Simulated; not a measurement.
# Br3HHfO: Born-Oppenheimer dynamics

Aim: follow Br3HHfO for 30 steps at constant energy (500 K) and see how far bonds stretch and how energy moves between motion and potential.

Program: an electronic-structure code, Gaussian basis. Level of theory: PBE/def2-SVP with D3(BJ) dispersion. These are calculated values, not measurements.

### 1 The relaxed structure

An earlier PBE0-D4 in a triple-zeta def2 set relaxation fixed the geometry. Hf takes the def2 core potential; no spin-orbit term is included.

6 atoms, charge 0, spin multiplicity 1.

Atoms are counted from 1 here; the program's logs count them from 0.

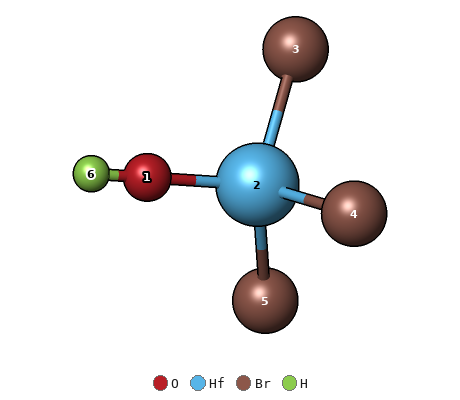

The geometry (oxygen red, hafnium blue, bromine brown, hydrogen green); atoms are numbered from 1 in the order of the file.

### 2 The run

File in.yaml:

```yaml
crystal:
  periodic: [false, false, false]
  atoms:
    - {symbol: O, position_ang: [-0.742798, 0.240478, 1.278363]}
    - {symbol: Hf, position_ang: [0.187937, -0.061012, -0.323230]}
    - {symbol: Br, position_ang: [2.548020, -0.650466, 0.208691]}
    - {symbol: Br, position_ang: [-0.898276, -1.934333, -1.552472]}
    - {symbol: Br, position_ang: [0.120564, 2.010912, -1.702672]}
    - {symbol: H, position_ang: [-1.215447, 0.394420, 2.091310]}
basis:
  gaussian: {orbitals: def2-SVP}
hamiltonian: {xc: {name: PBE}, dispersion: d3bj}
md: {timestep: 0.5 fs, n_steps: 30, ensemble: nve, temperature: 500, initial_velocities: maxwell_boltzmann, seed: 518}
```

The run is started by

```
dft run in.yaml --threads 4 --pin off --events-out ev --progress --plain --max-ram 11315MiB
```

Standard output:

```text
Functional definition: PBE
  name "PBE"
  cite "Perdew, Burke & Ernzerhof, Phys. Rev. Lett. 77, 3865 (1996) doi:10.1103/PhysRevLett.77.3865"
  parent pbe
  parameter kappa = 0.804
  parameter beta = 0.06672455060314922
  exchange = pbe_x(kappa = kappa, mu = beta*pi^2/3)
  correlation = pbe_c(beta = beta)
1550 factors; their error is unknown
mean field evaluation 1: about -213450.8867 eV, gradient 6.0e1 eV
mean field evaluation 2: about -213361.8558 eV, gradient 2.0e2 eV
mean field evaluation 4: about -213455.4931 eV, gradient 2.5e1 eV
mean field evaluation 8: about -213457.3685 eV, gradient 1.2e-1 eV
mean field evaluation 16: about -213457.1641 eV, gradient 4.1e-4 eV
mean field -213457.16409858 eV, -7844.4060941604 hartree, gradient 6.2e-5 eV, S^2 0.000000; 0 other end points of the search recorded, 0 dependent functions left out
the calculation of the forces begins
reference -213457.16416636 eV, -7844.4060966514 hartree; 63, 63 occupied and 84, 84 virtual orbitals, 1550 factors
md step     0: t =     0.00 fs  T =   500.0 K  F+E_penalty+E_count = -213457.36074049 eV  E_kin = 0.258520 eV  conserved = -213457.10222049 eV  (28 SCF iters)
these checks for a lower state are left out or cut short: starts, cluster_reference, orbital_swaps, neighbouring_geometries, increment
1550 factors; their error is unknown
mean field -213457.16868922 eV, -7844.4062628631 hartree, gradient 9.3e-6 eV, S^2 0.000000; 0 other end points of the search recorded, 0 dependent functions left out
the calculation of the forces begins
reference -213457.16875696 eV, -7844.4062653528 hartree; 63, 63 occupied and 84, 84 virtual orbitals, 1550 factors
md step     1: t =     0.50 fs  T =   508.4 K  F+E_penalty+E_count = -213457.36517663 eV  E_kin = 0.262889 eV  conserved = -213457.10228797 eV  (31 SCF iters)
these checks for a lower state are left out or cut short: starts, cluster_reference, orbital_swaps, neighbouring_geometries, increment
1550 factors; their error is unknown
mean field evaluation 32: about -213457.1590 eV, gradient 9.4e-6 eV
mean field -213457.15899424 eV, -7844.4059065794 hartree, gradient 9.4e-6 eV, S^2 0.000000; 0 other end points of the search recorded, 0 dependent functions left out
the calculation of the forces begins
reference -213457.15906195 eV, -7844.4059090677 hartree; 63, 63 occupied and 84, 84 virtual orbitals, 1550 factors
md step     2: t =     1.00 fs  T =   490.1 K  F+E_penalty+E_count = -213457.35532907 eV  E_kin = 0.253418 eV  conserved = -213457.10191132 eV  (31 SCF iters)
[... from here on, the SCF cycles and remarks between the steps are left out ...]
md step     3: t =     1.50 fs  T =   455.0 K  F+E_penalty+E_count = -213457.33662198 eV  E_kin = 0.235260 eV  conserved = -213457.10136231 eV  (31 SCF iters)
md step     4: t =     2.00 fs  T =   418.8 K  F+E_penalty+E_count = -213457.31744148 eV  E_kin = 0.216561 eV  conserved = -213457.10088071 eV  (31 SCF iters)
md step     5: t =     2.50 fs  T =   396.0 K  F+E_penalty+E_count = -213457.30533870 eV  E_kin = 0.204730 eV  conserved = -213457.10060867 eV  (31 SCF iters)
md step     6: t =     3.00 fs  T =   394.6 K  F+E_penalty+E_count = -213457.30464363 eV  E_kin = 0.204039 eV  conserved = -213457.10060448 eV  (31 SCF iters)
md step     7: t =     3.50 fs  T =   415.0 K  F+E_penalty+E_count = -213457.31542341 eV  E_kin = 0.214555 eV  conserved = -213457.10086862 eV  (31 SCF iters)
md step     8: t =     4.00 fs  T =   449.0 K  F+E_penalty+E_count = -213457.33347155 eV  E_kin = 0.232127 eV  conserved = -213457.10134428 eV  (31 SCF iters)
md step     9: t =     4.50 fs  T =   482.4 K  F+E_penalty+E_count = -213457.35131807 eV  E_kin = 0.249425 eV  conserved = -213457.10189349 eV  (31 SCF iters)
md step    10: t =     5.00 fs  T =   499.5 K  F+E_penalty+E_count = -213457.36055647 eV  E_kin = 0.258275 eV  conserved = -213457.10228161 eV  (31 SCF iters)
md step    11: t =     5.50 fs  T =   490.0 K  F+E_penalty+E_count = -213457.35557608 eV  E_kin = 0.253339 eV  conserved = -213457.10223725 eV  (31 SCF iters)
md step    12: t =     6.00 fs  T =   456.3 K  F+E_penalty+E_count = -213457.33757866 eV  E_kin = 0.235927 eV  conserved = -213457.10165121 eV  (31 SCF iters)
md step    13: t =     6.50 fs  T =   415.9 K  F+E_penalty+E_count = -213457.31586069 eV  E_kin = 0.215054 eV  conserved = -213457.10080702 eV  (31 SCF iters)
md step    14: t =     7.00 fs  T =   392.5 K  F+E_penalty+E_count = -213457.30325215 eV  E_kin = 0.202941 eV  conserved = -213457.10031125 eV  (31 SCF iters)
md step    15: t =     7.50 fs  T =   399.6 K  F+E_penalty+E_count = -213457.30715882 eV  E_kin = 0.206587 eV  conserved = -213457.10057176 eV  (31 SCF iters)
md step    16: t =     8.00 fs  T =   430.0 K  F+E_penalty+E_count = -213457.32370338 eV  E_kin = 0.222338 eV  conserved = -213457.10136501 eV  (31 SCF iters)
md step    17: t =     8.50 fs  T =   461.9 K  F+E_penalty+E_count = -213457.34091156 eV  E_kin = 0.238830 eV  conserved = -213457.10208124 eV  (31 SCF iters)
md step    18: t =     9.00 fs  T =   474.4 K  F+E_penalty+E_count = -213457.34760032 eV  E_kin = 0.245297 eV  conserved = -213457.10230367 eV  (50 SCF iters)
md step    19: t =     9.50 fs  T =   459.9 K  F+E_penalty+E_count = -213457.33981716 eV  E_kin = 0.237783 eV  conserved = -213457.10203402 eV  (31 SCF iters)
md step    20: t =    10.00 fs  T =   424.9 K  F+E_penalty+E_count = -213457.32121942 eV  E_kin = 0.219703 eV  conserved = -213457.10151670 eV  (31 SCF iters)
md step    21: t =    10.50 fs  T =   384.1 K  F+E_penalty+E_count = -213457.29957987 eV  E_kin = 0.198573 eV  conserved = -213457.10100707 eV  (31 SCF iters)
md step    22: t =    11.00 fs  T =   352.3 K  F+E_penalty+E_count = -213457.28281453 eV  E_kin = 0.182143 eV  conserved = -213457.10067126 eV  (32 SCF iters)
md step    23: t =    11.50 fs  T =   339.7 K  F+E_penalty+E_count = -213457.27623692 eV  E_kin = 0.175651 eV  conserved = -213457.10058593 eV  (31 SCF iters)
md step    24: t =    12.00 fs  T =   349.0 K  F+E_penalty+E_count = -213457.28120839 eV  E_kin = 0.180442 eV  conserved = -213457.10076628 eV  (31 SCF iters)
md step    25: t =    12.50 fs  T =   374.6 K  F+E_penalty+E_count = -213457.29485781 eV  E_kin = 0.193682 eV  conserved = -213457.10117564 eV  (31 SCF iters)
md step    26: t =    13.00 fs  T =   404.3 K  F+E_penalty+E_count = -213457.31073979 eV  E_kin = 0.209031 eV  conserved = -213457.10170913 eV  (31 SCF iters)
md step    27: t =    13.50 fs  T =   422.5 K  F+E_penalty+E_count = -213457.32064218 eV  E_kin = 0.218473 eV  conserved = -213457.10216955 eV  (31 SCF iters)
md step    28: t =    14.00 fs  T =   416.8 K  F+E_penalty+E_count = -213457.31778195 eV  E_kin = 0.215488 eV  conserved = -213457.10229347 eV  (31 SCF iters)
md step    29: t =    14.50 fs  T =   384.7 K  F+E_penalty+E_count = -213457.30081516 eV  E_kin = 0.198921 eV  conserved = -213457.10189418 eV  (31 SCF iters)
these checks for a lower state are left out or cut short: starts, cluster_reference, orbital_swaps, neighbouring_geometries, increment
1550 factors; their error is unknown
mean field -213457.08145567 eV, -7844.4030570895 hartree, gradient 9.3e-6 eV, S^2 0.000000; 0 other end points of the search recorded, 0 dependent functions left out
the calculation of the forces begins
reference -213457.08152370 eV, -7844.4030595895 hartree; 63, 63 occupied and 84, 84 virtual orbitals, 1550 factors
1550 factors; their error is unknown
mean field evaluation 256: about -213457.2861 eV, gradient 2.9e-1 eV
mean field -213457.08145567 eV, -7844.4030570895 hartree, gradient 9.4e-6 eV, S^2 0.000000; 1 other end points of the search recorded, 0 dependent functions left out
the calculation of the forces begins
reference -213457.08152370 eV, -7844.4030595895 hartree; 63, 63 occupied and 84, 84 virtual orbitals, 1550 factors
md step    30: t =    15.00 fs  T =   339.0 K  F+E_penalty+E_count = -213457.27637072 eV  E_kin = 0.175272 eV  conserved = -213457.10109853 eV  (50 SCF iters)
Total energy: -213457.27643875 eV, -7844.4102225854 hartree
Atom 0 at    -0.838507     0.301591     1.239811 Å, force     0.562008    -0.721302    -2.073849 eV/Å
Atom 1 at     0.190485    -0.082761    -0.329608 Å, force     0.317418     0.940037     0.356134 eV/Å
Atom 2 at     2.589998    -0.666490     0.228973 Å, force    -0.331072     0.070756    -0.050823 eV/Å
Atom 3 at    -0.902003    -1.909769    -1.542922 Å, force    -0.294809    -0.538793    -0.339892 eV/Å
Atom 4 at     0.092203     2.036543    -1.711026 Å, force     0.068356    -0.329405     0.147431 eV/Å
Atom 5 at    -0.931517     0.566724     2.129989 Å, force    -0.321901     0.578707     1.961001 eV/Å
Dipole moment:    -0.164980     0.041437     0.492185 e Å
```

Run time: 29 s. Hardware: 4 threads of AMD EPYC 9R45, shared host.

### 3 The trajectory

Every 2 steps, with energies from the start:

```tsv
time (fs)	T (K)	potential (meV)	conserved (meV)	O1–H6 (Å)
0.0	500	0.0	0.00	0.953
1.0	490	5.4	0.31	0.986
2.0	419	43.3	1.34	1.011
3.0	395	56.1	1.62	1.017
4.0	449	27.3	0.88	1.001
5.0	500	0.2	-0.06	0.971
6.0	456	23.2	0.57	0.939
7.0	393	57.5	1.91	0.924
8.0	430	37.0	0.85	0.935
9.0	474	13.1	-0.08	0.966
10.0	425	39.5	0.70	0.998
11.0	352	77.9	1.55	1.017
12.0	349	79.5	1.45	1.015
13.0	404	50.0	0.51	0.994
14.0	417	43.0	-0.07	0.961
15.0	339	84.4	1.12	0.933
```

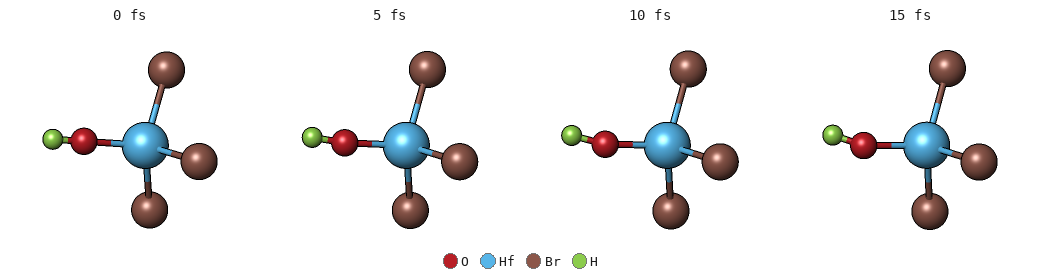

Four frames; sticks are those of the first frame.

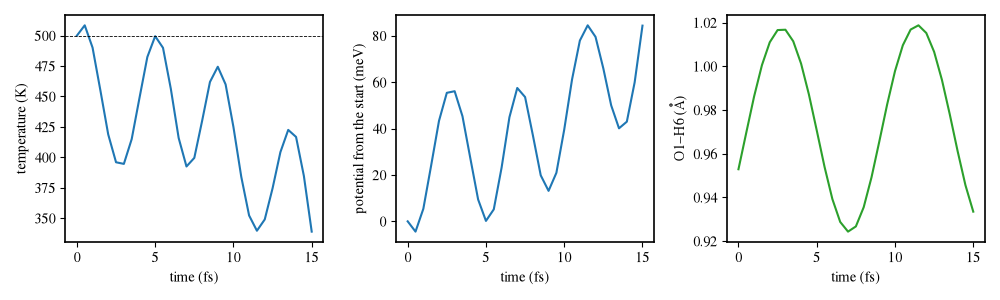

Temperature (the set value dashed), potential energy and the bond that swings most.

Positions (Å) and forces (eV/Å) at 15.0 fs:

```xyz
6

O    -0.839    0.302    1.240    0.562   -0.721   -2.074
Hf    0.190   -0.083   -0.330    0.317    0.940    0.356
Br    2.590   -0.666    0.229   -0.331    0.071   -0.051
Br   -0.902   -1.910   -1.543   -0.295   -0.539   -0.340
Br    0.092    2.037   -1.711    0.068   -0.329    0.147
H    -0.932    0.567    2.130   -0.322    0.579    1.961
```

### 4 Results

| quantity | value |
| --- | --- |
| length | 30 steps of 0.5 fs |
| temperature, first and last frame | 500, 339 K |
| temperature, second half | mean 401 K, from 339 to 474 K |
| swing of the potential | 89 meV |
| largest change of the conserved energy | 1.91 meV |
| range of O1–H6 | 0.924 to 1.019 Å |

**Reading.** The temperature starts at 500 K and ranges from 339 to 508 K; in so small a system it swings widely. The conserved energy moves by 1.91 meV, 2.1 % of the potential's swing, so the step is short enough for this stretch. O1–H6 swings most, by 0.09 Å; no bond breaks. A run of 15 fs gives no averages.
